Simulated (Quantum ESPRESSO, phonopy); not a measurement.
# ZrO2: gap against volume, fitted and tested on a withheld row

The database entry behind the starting cell differs from later determinations by our own check (about 0.5 % short), so it need not match the best structure at ambient conditions.

System: ZrO2, 1 Zr and 2 O in the cell, space group Fm-3m. From the study “ZrO2 (Fm-3m): a volume series of phonon spectra”.

Method: DFT PBE, scalar-relativistic, plane waves, GBRV ultrasoft pseudopotentials (Quantum ESPRESSO 7.5). Settings shared by all rows: cutoff 45 Ry. Imaginary modes appear at V/V0 = 0.97, 0.985, 1, 1.015, 1.03 and 1.05, so too few stable volumes remain for a free-energy fit. The supercell is small, so only a few wavevectors are exact.

The table, with one value held back:

```csv
volume (Å³/atom),gap (eV)
10.827,3.407
10.995,?
11.162,3.322
11.329,3.280
11.497,3.239
11.72,3.184
```

**Question.** What gap should the row at volume = 10.995 Å³/atom hold? Fit a suitable law to the other rows.

**Law.** While the same band edges bound the gap, it moves smoothly with the deformation; a parabola in u = ln(V/11.329) holds the slope and its change. In symbols, E_g = c0 + c1 u + c2 u², with gap in eV.

**Fit.** Least squares on 5 rows gives c0 = 3.28025, c1 = -2.81753 and c2 = -0.47453.

```csv
volume (Å³/atom),u,computed,fit,computed − fit
10.827,-0.045323,3.407,3.4070,0.0000
11.162,-0.014851,3.322,3.3220,0.0000
11.329,0,3.280,3.2803,-0.0003
11.497,0.01472,3.239,3.2387,0.0003
11.72,0.033931,3.184,3.1841,-0.0001
```

The slope at u = 0 is -2.82 eV per unit of ln V, the volume deformation potential of the gap.

**Prediction.** At volume = 10.995 Å³/atom, u = -0.029925, so the law predicts 3.3641 eV. The computed value is 3.364 eV, within one unit of its last digit of the prediction. The row lies between fitted rows, so this is an interpolation. The miss is of the size of the rounding of the printed values.

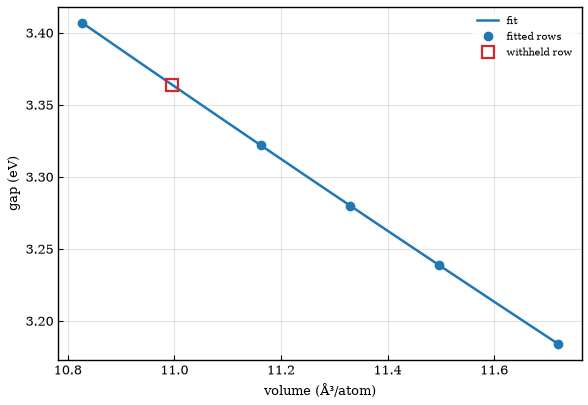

The rows, the fitted law and the withheld row.

Measured cost of this study's runs, whether or not they are used above (PBE, ZrO2, cutoff 45 Ry), on shared hosts:

| program | run | atoms | k-mesh | supercell | hardware | runs | wall time |
| --- | --- | --- | --- | --- | --- | --- | --- |
| Quantum ESPRESSO's pw.x | SCF | 3 | 6×6×6 | – | 8 MPI ranks of Arm Neoverse V2 | 1 | 1.8 s |
| Quantum ESPRESSO's pw.x | cell relaxation | 3 | 8×8×8 | – | 8 MPI ranks of Arm Neoverse V2 | 1 | 9.3 s |
| Quantum ESPRESSO's pw.x | SCF | 3 | 8×8×8 | – | 8 MPI ranks of Arm Neoverse V2 | 6 | 2.9 to 3.5 s each |
| Quantum ESPRESSO's ph.x | phonons by linear response | 3 | 8×8×8 | – | 8 MPI ranks of Arm Neoverse V2 | 6 | 46 to 52 s each |
| Quantum ESPRESSO's pw.x | SCF | 24 in the unit cell | 3×3×3 | 2×2×2 | 4 MPI ranks of Arm Neoverse V2 | 7 | 1.8 to 2.7 min each |

Each time is that of one step. Some steps read the files of earlier runs, which need not all be listed here.

[Logs are printed without paths, hosts, clocks, repeated set-up lines and the standing remarks that a program may print on its own settings, such as how far it seeks lower states.]

[Hosts, paths, dates, database ids (printed as entryN), source tags and the programs' standing remarks are cut or masked in the printed files.]

[A step with changed settings may run another functional than the one named; its input shows which.]
